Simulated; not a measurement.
# Which axis? Three views of SbOF

SbOF (space group Pnma, No. 62), with a = 8.747 Å, b = 4.104 Å and c = 5.506 Å. The picture shows the structure after relaxing cell and atoms with PBEsol.

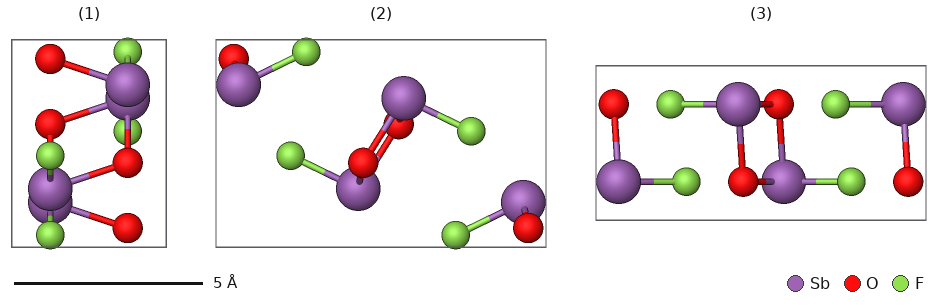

## Questions

1. Panel (1) looks down which axis?
2. Panel (2) looks down which axis?
3. Panel (3) looks down which axis?

## Answers

1. Down a: its outline is spanned by b and c (4.10 by 5.51 Å), which the scale bar confirms.
2. Down b: its outline is spanned by a and c (8.75 by 5.51 Å), which the scale bar confirms.
3. Down c: its outline is spanned by a and b (8.75 by 4.10 Å), which the scale bar confirms.

The run (cell relaxation, PBEsol, SbOF, 12 atoms, k-mesh 4×8×6, cutoff 420 eV) took 3.5 min on 4 threads of Arm Neoverse V1, shared host.
